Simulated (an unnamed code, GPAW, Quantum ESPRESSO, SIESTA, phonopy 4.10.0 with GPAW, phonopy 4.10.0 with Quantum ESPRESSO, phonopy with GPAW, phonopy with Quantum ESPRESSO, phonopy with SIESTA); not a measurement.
**Ag (Silver): bases and programs for finite displacements**

Aim: the phonons of Ag (Silver) from the forces of several programs and bases.

Program: Quantum ESPRESSO 7.5. Level of theory: DFT LDA, plane waves, GBRV ultrasoft pseudopotentials (first level). Results are calculated unless marked as measured.

## (1) The structure

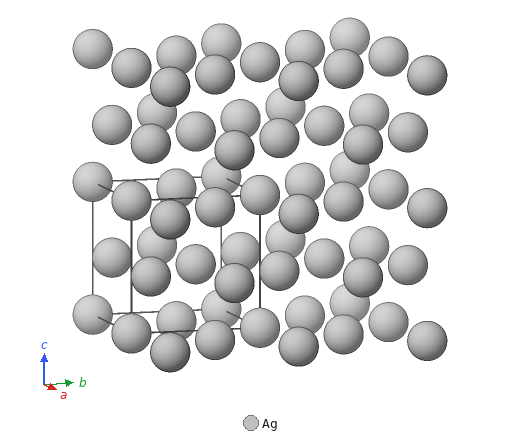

Start, viewed slightly off an axis; silver light grey. 2×2×2 cells are drawn. This picture shows the conventional cell, with its axes. Some periodic images of atoms are drawn too.

## (2) A probe with smearing

A cheap run with smearing and empty bands tells whether the crystal has a gap, which sets the smearing width and the k meshes later on.

This step: DFT LDA, scalar-relativistic, plane waves, PAW; PAW set soft_1 (unnamed code).

Input file input.yaml:

```yaml
crystal:
  lattice:
    - [0.0, 2.04275, 2.04275]
    - [2.04275, 0.0, 2.04275]
    - [2.04275, 2.04275, 0.0]
  atoms:
    - { symbol: Ag, position: [0.0, 0.0, 0.0] }
kpoints:
  mp_grid: { grid: [8, 8, 8] }
hamiltonian:
  xc: lda
  pseudopotentials: { kind: paw, paw: { folder: soft_1 }, xc_functional: pbe }
scf:
  occupations: { method: gaussian, width: 0.1 }
output:
  forces: true
  stress: true
  eigenvalues: true
```

Started as:

```bash
$ dft run input.yaml --threads 4 --pin off --max-ram 9216MiB --backend cpu --events-out ev --progress --plain --runs-dir out
```

Numbers of over 12 decimals in the logs are rounded to 6 here.

The program printed:

```text
Engine: dft, x86_64-unknown-linux-gnu
Pseudopotentials: kind: paw
Pseudopotential: Ag, paw, valence charge 19, recommended cutoff 420 eV (normal), soft_1/Ag.paw
Functional definition: SPW92
  exchange = slater_x
  correlation = pw_c
Crystal: 1 atoms, lattice volume = 17.048 Å³
Basis set: ecut = 420 eV, 331 PW (Γ)
Bands: 14, of which v1, the nominal top of the filled ones, is band 10 counted from 1 (9 counted from 0)
Symmetry: 48 space group operations
Space group: Fm-3m (ITA 225), of the structure as read, at distance tolerance 2.6e-5 Å
k-points: 29 of 512
Non-local potential: Ag, projectors of the file, l = 0: 3, l = 1: 2, l = 2: 2, l = 3: 1
PAW form: soft (Blöchl's): semilocal exchange-correlation on the pseudo side does not see the compensation charge
PAW frozen core: Ag, regenerated for the run's functional, and the local potential with it (the file was generated under x = pbe(κ = 0.804, μ = 0.219515), c = pbe(β = 0.066725))
[...]
E_aug_tail   = 0.000357  (compensation charges beyond the density's cutoff)
  E_ewald      = -2916.822938
  E_core_change = 0.724808  (= ΣΔE_core)
  E_smearing   = -0.003035  (= −TS)
  E_closure    = 0.000000  (closes the sum)
  Σ components = -7458.144877   (vs F -7458.144877, Δ=0.00e0)
--- Forces (eV/Å), atoms counted from 1 ---
  atom   1  Ag     0.00000000     0.00000000    -0.00000000
  max |Σ_I F_I| component: 2.88e-32 eV/Å
--- Stress (GPa, compression-positive) ---
       -6.674761       0.000000       0.000000
        0.000000      -6.674761       0.000000
        0.000000       0.000000      -6.674761
  P = ⅓ Tr σ = -6.6748 GPa (-66.748 kbar)
--- Band table (eV; the first three rows and the last of 29) ---
  k-point 0: bands = [... 6 lower, 12.0867, 12.0867, 13.1455, 13.1455, 32.7395, 36.2132, 36.2132, 36.2132]
  k-point 1: bands = [... 6 lower, 12.2069, 12.2069, 13.1105, 13.1105, 32.2889, 33.8466, 36.3932, 36.3933]
  k-point 2: bands = [... 6 lower, 12.2922, 12.2922, 13.2707, 13.2707, 27.9104, 33.3527, 36.2831, 36.2831]
  k-point 28: bands = [... 6 lower, 11.8041, 13.1490, 14.1638, 22.7353, 22.7353, 23.6622, 25.0497, 39.3077]
[key lines of the parts left out:]
SCF converged after 6 iterations
Free energy (F): -7458.144877 eV
Fermi energy:    16.625524 eV
```

The job ended after 1.5 s (4 threads of Intel Xeon at 2.50GHz (Skylake/Cascade Lake), shared host; peak memory 0.26 GiB; 1.6 s of CPU time).

Numbers from this step:

```
pressure          : -6.675 GPa
volume per atom   : 17.05 Å³
gap on the k-mesh : 0 eV
```

No gap opens on this mesh, so smearing is kept; the start stands at -6.7 GPa.

## (3) The level's own cell, Quantum ESPRESSO LDA

A level has its own equilibrium cell, which is sought here; levels that aren't relaxed below take the first one's cell. Plane waves with GBRV ultrasoft potentials: the basis doesn't move with the atoms and converges with the cutoff.

This step: DFT LDA, plane waves, GBRV ultrasoft pseudopotentials (Quantum ESPRESSO 7.5).

Input file relax.py:

```python
import os
import numpy as np
from ase.io import read, write
from ase.calculators.espresso import Espresso, EspressoProfile
from ase.constraints import FixSymmetry
from ase.optimize import BFGS
from ase.filters import FrechetCellFilter

def calculator(label):
    return Espresso(profile=EspressoProfile(command='mpirun -n 4 pw.x -nk 4', pseudo_dir=os.path.abspath('pseudo')), directory=label,
                    pseudopotentials={'Ag': 'Ag.upf'}, kpts=(18, 18, 18),
                    input_data=dict(ecutwfc=54.0, ecutrho=324.0, occupations='smearing', smearing='fd', degauss=0.00735, conv_thr=1e-10,
                                    mixing_beta=0.7, electron_maxstep=200, tprnfor=True, tstress=True))

atoms = read('POSCAR')
atoms.set_constraint(FixSymmetry(atoms, symprec=1e-3))
atoms.calc = calculator('relax')
opt = BFGS(FrechetCellFilter(atoms), trajectory='relax.traj')
if not opt.run(fmax=0.002, steps=80):
    raise RuntimeError('relaxation not converged')
print('cell', atoms.cell.cellpar().round(4), 'volume per atom', round(atoms.get_volume() / len(atoms), 4))
```

Input file POSCAR:

```
Ag
 1.0000000000000000
     0.0000000000000000    2.0427499999999998    2.0427499999999998
     2.0427499999999998    0.0000000000000000    2.0427499999999998
     2.0427499999999998    2.0427499999999998    0.0000000000000000
 Ag 
   1
Direct
  0.0000000000000000  0.0000000000000000 -0.0000000000000000
```

Started as:

```bash
$ python relax.py
```

The program printed:

```text
[clock times left out]
Step          Energy          fmax
BFGS:    0    -4023.332385        0.769008
BFGS:    1    -4023.350539        0.375347
BFGS:    2    -4023.355005        0.048639
BFGS:    3    -4023.355171        0.002224
BFGS:    4    -4023.355171        0.000088
cell [ 2.8308  2.8308  2.8308 60.     60.     60.    ] volume per atom 16.0403
```

Step by step:

```
step  energy less that of the first step (eV)  volume (Å³)
   1                                   0.0000        17.05
   2                                  -0.0182        16.50
   3                                  -0.0226        15.99
   4                                  -0.0228        16.04
   5                                  -0.0228        16.04
```

```
conventional cell, symmetrised  before  after  change
                         a (Å)   4.085  4.003  -2.0 %
                         b (Å)   4.085  4.003  -2.0 %
                         c (Å)   4.085  4.003  -2.0 %
              volume (Å³/atom)   17.05  16.04  -5.9 %
```

The relaxed structure:

```xyz
1
Lattice="0.0000 2.0017 2.0017 2.0017 0.0000 2.0017 2.0017 2.0017 0.0000" Properties=species:S:1:pos:R:3 pbc="T T T"
Ag    0.0000    0.0000    0.0000
```

Numbers from this step:

- volume per atom: 16.04 Å³

The cutoff is raised for this step, since the stress converges more slowly than the forces and a low one would shrink the cell.

## (4) Forces on displaced supercells, Quantum ESPRESSO LDA (own cell)

Moving one atom of a 2×2×2 supercell by 0.02 Å and reading all forces gives a row of force constants; symmetry keeps the number of cells small.

Input file forces.py:

```python
import os
import numpy as np
from ase.io import read, write
from ase.calculators.espresso import Espresso, EspressoProfile
from glob import glob

def calculator(label):
    return Espresso(profile=EspressoProfile(command='mpirun -n 4 pw.x -nk 4', pseudo_dir=os.path.abspath('pseudo')), directory=label,
                    pseudopotentials={'Ag': 'Ag.upf'}, kpts=(8, 8, 8),
                    input_data=dict(ecutwfc=40.0, ecutrho=240.0, occupations='smearing', smearing='fd', degauss=0.00735, conv_thr=1e-10,
                                    mixing_beta=0.7, electron_maxstep=200, tprnfor=True, tstress=False))

forces = []
for name in sorted(glob('POSCAR-*')):
    atoms = read(name, format='vasp')
    atoms.calc = calculator(name.replace('POSCAR', 'disp'))
    forces.append(atoms.get_forces())
    print(name, 'energy', round(atoms.get_potential_energy(), 6), 'eV  largest force', round(float(abs(forces[-1]).max()), 5), 'eV/A', flush=True)
np.save('forces.npy', np.array(forces))
```

Input file POSCAR:

```
Ag
 1.0000000000000000
     0.0000000000000000    2.0016772000000005    2.0016772000000005
     2.0016772000000005    0.0000000000000000    2.0016772000000009
     2.0016772000000005    2.0016772000000005    0.0000000000000000
 Ag 
   1
Direct
  0.0000000000000000  0.0000000000000000  0.0000000000000000
```

Input file displace.py:

```python
import phonopy
from phonopy.interface.calculator import read_crystal_structure, write_supercells_with_displacements

cell, info = read_crystal_structure('POSCAR', interface_mode='vasp')
ph = phonopy.Phonopy(cell, supercell_matrix=[2, 2, 2], primitive_matrix='P')
ph.generate_displacements(distance=0.02)
write_supercells_with_displacements('vasp', ph.supercell, ph.supercells_with_displacements)
ph.save('phonopy_disp.yaml')
print(len(ph.supercells_with_displacements), 'displaced supercells of', len(ph.supercell), 'atoms')
```

Started as:

```bash
$ python displace.py
$ python forces.py
```

The program printed:

```text
POSCAR-001 energy -32186.489461 eV  largest force 0.09231 eV/A
```

The largest force component is 0.092 eV/Å. The forces are taken at 40 Ry, well under the cutoff of the relaxation, so they carry a larger basis error.

## (5) From forces to phonons, Quantum ESPRESSO LDA (own cell)

Forces over shifts give the constants, symmetry fills in the rest, and the drift of the forces is removed so that the acoustic modes vanish at Γ. Only wavevectors that fit the supercell are exact.

Input file phonons.py:

```python
import numpy as np
import phonopy

ph = phonopy.load('phonopy_disp.yaml', produce_fc=False, is_nac=False)
f = np.load('forces.npy')
ph.forces = f - f.mean(axis=1, keepdims=True)
ph.produce_force_constants()
ph.symmetrize_force_constants()
ph.run_mesh([2, 2, 2], is_gamma_center=True)
for q, w, x in zip(ph.mesh.qpoints, ph.mesh.weights, ph.mesh.frequencies):
    print('q', np.round(q, 4), 'weight', w, 'THz', np.round(x, 3))
ph.run_mesh([15, 15, 15], is_gamma_center=True)
ph.run_thermal_properties(temperatures=[100, 300], cutoff_frequency=0.05)
for t, F, S, C in zip(*ph.thermal_properties.thermal_properties):
    print(f'T {t:.0f} K  F {F:.3f} kJ/mol  S {S:.3f} J/K/mol  Cv {C:.3f} J/K/mol')
```

Started as:

```bash
$ python phonons.py
```

The program printed:

```text
q [0. 0. 0.] weight 1 THz [-0.  0.  0.]
q [-0.5  0.   0. ] weight 4 THz [2.468 2.468 5.705]
q [-0.5 -0.5  0. ] weight 3 THz [3.685 3.685 5.614]
T 100 K  F 1.614 kJ/mol  S 15.403 J/K/mol  Cv 19.173 J/K/mol
T 300 K  F -4.284 kJ/mol  S 39.997 J/K/mol  Cv 24.169 J/K/mol
```

Numbers from this step:

```yaml
share_of_modes_beyond_3i_cm_minus1_on_the_dense_interpolated_mesh: 0
lowest_frequency_on_the_path: 0 cm⁻¹
lowest_mode_on_the_q_mesh_acoustic_ones_at_the_zone_centre_apart: 82.31 cm⁻¹
```

Frequencies (cm⁻¹) at each irreducible wavevector; negative means imaginary. Frequencies by wavevector:

```
q (fractions)  star  mode 1  mode 2  mode 3
        0 0 0     1       0       0       0
     -0.5 0 0     4   82.31   82.31   190.3
  -0.5 -0.5 0     3   122.9   122.9   187.3
```

Phonopy, no LO-TO term. Phonon branches along the path, in cm⁻¹:

```
    point  branch 1  branch 2  branch 3
        Γ         0         0         0
        X       123       123       187
        U       112       149       172
jump to K       112       149       172
        Γ         0         0         0
        L        82        82       190
        W       123       159       159
        X       123       123       187
```

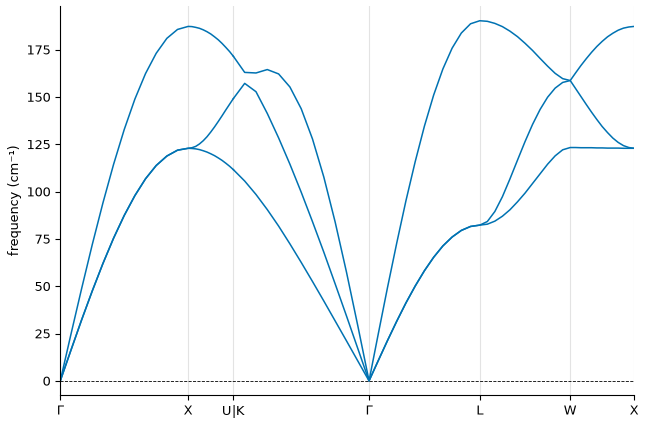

Phonon branches along the path.

The lowest mode on the 2×2×2 mesh, acoustic ones at Γ apart, lies at 82 cm⁻¹.

## (6) The level's own cell, GPAW LDA

A level has its own equilibrium cell, which is sought here; levels that aren't relaxed below take the first one's cell. Plane waves don't move with the atoms and converge with the cutoff; the PAW setups add fixed atomic parts.

This step: DFT LDA, scalar-relativistic, plane waves, GPAW PAW setups (GPAW 26.7.0).

Input file relax.py:

```python
import os
import numpy as np
from ase.io import read, write
from gpaw import GPAW, PW, FermiDirac
from ase.constraints import FixSymmetry
from ase.optimize import BFGS
from ase.filters import FrechetCellFilter

def calculator(label):
    return GPAW(mode=PW(650), xc='LDA', kpts={'size': (18, 18, 18), 'gamma': True}, occupations=FermiDirac(0.1),
                convergence={'forces': 1e-4, 'density': 1e-7}, maxiter=200, txt=label + '.txt')

atoms = read('POSCAR')
atoms.set_constraint(FixSymmetry(atoms, symprec=1e-3))
atoms.calc = calculator('relax')
opt = BFGS(FrechetCellFilter(atoms), trajectory='relax.traj')
if not opt.run(fmax=0.002, steps=80):
    raise RuntimeError('relaxation not converged')
print('cell', atoms.cell.cellpar().round(4), 'volume per atom', round(atoms.get_volume() / len(atoms), 4))
```

POSCAR is that of step 4.

Started as:

```bash
$ mpirun -n 4 gpaw python relax.py
```

The program printed:

```text
[clock times left out]
Step          Energy          fmax
BFGS:    0       -3.946639        0.013751
BFGS:    1       -3.946642        0.005593
BFGS:    2       -3.946643        0.000012
cell [ 2.8299  2.8299  2.8299 60.     60.     60.    ] volume per atom 16.0244
cell [ 2.8299  2.8299  2.8299 60.     60.     60.    ] volume per atom 16.0244
cell [ 2.8299  2.8299  2.8299 60.     60.     60.    ] volume per atom 16.0244
cell [ 2.8299  2.8299  2.8299 60.     60.     60.    ] volume per atom 16.0244
```

Little changed from the start: no atom moved by 0.005 Å and no cell edge by 0.1 %.

Numbers from this step:

- volume per atom: 16.02 Å³

Its volume is 0.1 % below that of the first level. The cutoff is raised for this step, since the stress converges more slowly than the forces and a low one would shrink the cell.

## (7) Displaced cells, GPAW LDA (own cell)

Input file forces.py:

```python
import os
import numpy as np
from ase.io import read, write
from gpaw import GPAW, PW, FermiDirac
from glob import glob
from ase.parallel import parprint, world

def calculator(label):
    return GPAW(mode=PW(600), xc='LDA', kpts={'size': (8, 8, 8), 'gamma': True}, occupations=FermiDirac(0.1),
                convergence={'forces': 1e-4, 'density': 1e-7}, maxiter=200, txt=label + '.txt')

forces = []
for name in sorted(glob('POSCAR-*')):
    atoms = read(name, format='vasp')
    atoms.calc = calculator(name.replace('POSCAR', 'disp'))
    forces.append(atoms.get_forces())
    parprint(name, 'energy', round(atoms.get_potential_energy(), 6), 'eV  largest force', round(float(abs(forces[-1]).max()), 5), 'eV/A', flush=True)
if world.rank == 0:
    np.save('forces.npy', np.array(forces))
```

Input file POSCAR:

```
Ag
 1.0000000000000000
     0.0000000000000000    2.0010144999999984    2.0010144999999988
     2.0010145000000006    0.0000000000000000    2.0010144999999997
     2.0010145000000006    2.0010144999999993    0.0000000000000000
 Ag 
   1
Direct
  0.0000000000000000  0.0000000000000000  0.0000000000000000
```

displace.py is that of step 4.

Started as:

```bash
$ python displace.py
$ mpirun -n 4 gpaw python forces.py
```

The program printed:

```text
POSCAR-001 energy -31.533517 eV  largest force 0.09067 eV/A
```

Numbers from this step:

* net force left over, by displaced cell: 0 eV/Å

The largest force component is 0.091 eV/Å.

## (8) Force constants by phonopy, GPAW LDA (own cell)

phonons.py is that of step 5.

Started as:

```bash
$ python phonons.py
```

The program printed:

```text
q [0. 0. 0.] weight 1 THz [-0. -0.  0.]
q [-0.5  0.   0. ] weight 4 THz [2.446 2.446 5.659]
q [-0.5 -0.5  0. ] weight 3 THz [3.646 3.646 5.565]
T 100 K  F 1.585 kJ/mol  S 15.579 J/K/mol  Cv 19.257 J/K/mol
T 300 K  F -4.354 kJ/mol  S 40.217 J/K/mol  Cv 24.182 J/K/mol
```

Numbers from this step:

```
lowest mode on the q mesh (acoustic ones at the zone centre apart) : 81.6 cm⁻¹
```

Frequencies (cm⁻¹) at each irreducible wavevector; negative means imaginary. Frequencies by wavevector:

```
q (fractions)  star  mode 1  mode 2  mode 3
        0 0 0     1       0       0       0
     -0.5 0 0     4    81.6    81.6   188.8
  -0.5 -0.5 0     3   121.6   121.6   185.6
```

Phonopy, no LO-TO term. The phonon branches at the labelled points (cm⁻¹):

```
    point  branch 1  branch 2  branch 3
        Γ         0         0         0
        X       122       122       186
        U       110       148       170
jump to K       110       148       170
        Γ         0         0         0
        L        82        82       189
        W       122       157       157
        X       122       122       186
```

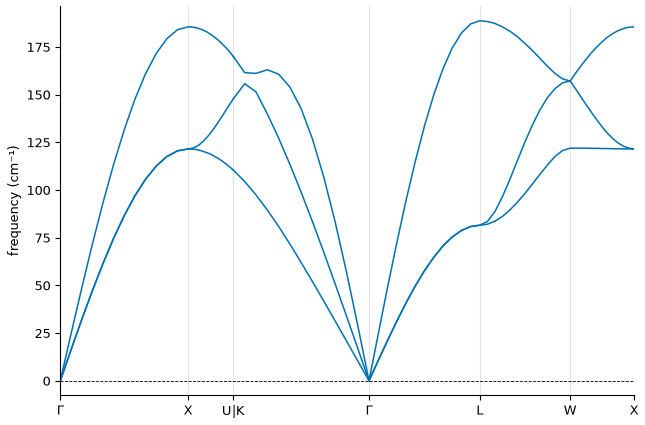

Phonon branches along the path.

The highest mode goes from 190.3 cm⁻¹ in the first level to 188.8 cm⁻¹, in a cell 0.1 % smaller.

## (9) The two compared: Quantum ESPRESSO LDA GBRV ultrasoft 40 (own cell) and GPAW LDA 600 (own cell)

Modes are matched by rank at each shared wavevector, so modes of unlike symmetry can be paired where their order differs.

Worked out from the results:

| Item | Value |
| --- | --- |
| root-mean-square difference | 1.25 cm⁻¹ |
| largest difference | 1.65 cm⁻¹ |
| root-mean-square difference on the path | 1.2 cm⁻¹ |
| largest difference on the path | 1.7 cm⁻¹ |

Mode numbers are those of the first run; the acoustic modes at Γ are left out. Frequencies side by side, by row:

```
q (reciprocal lattice)  mode  Quantum ESPRESSO LDA GBRV ultrasoft 40 (own cell) (cm⁻¹)  GPAW LDA 600 (own cell) (cm⁻¹)
              -0.5 0 0     1                                                     82.31                            81.6
              -0.5 0 0     2                                                     82.31                            81.6
              -0.5 0 0     3                                                     190.3                           188.8
           -0.5 -0.5 0     1                                                     122.9                           121.6
           -0.5 -0.5 0     2                                                     122.9                           121.6
           -0.5 -0.5 0     3                                                     187.3                           185.6
```

Lines: Quantum ESPRESSO LDA GBRV ultrasoft 40 (own cell). The phonon branches at the labelled points (cm⁻¹):

(Unchanged from step 5.)

The same for GPAW LDA 600 (own cell):

(Unchanged from step 8.)

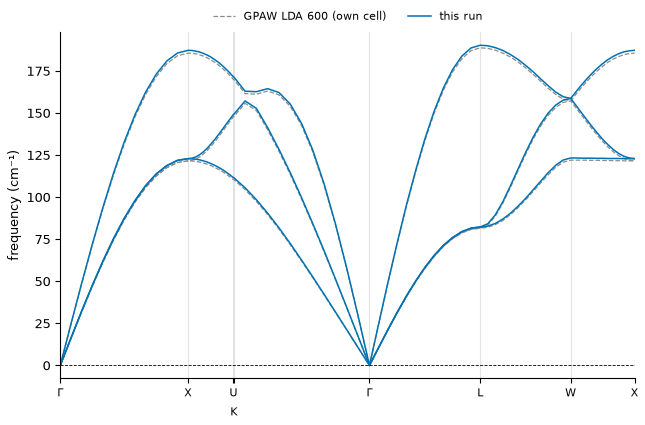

Phonon branches along the path; dashed: GPAW LDA 600 (own cell).

Differences on the mesh leave out the acoustic modes at Γ and count each listed wavevector once.

The largest difference on the solved modes is 1.65 cm⁻¹, 0.87 % of the first level's highest frequency.

(Part 1 of 2 ends here.)

[Host names and launcher messages were left out of these logs when they were recorded.]

[Logs are printed without paths, hosts, clocks, repeated set-up lines and the standing remarks that a program may print on its own settings, such as how far it seeks lower states.]

[Hosts, paths, dates, database ids (printed as entryN), source tags and the programs' standing remarks are cut or masked in the printed files.]
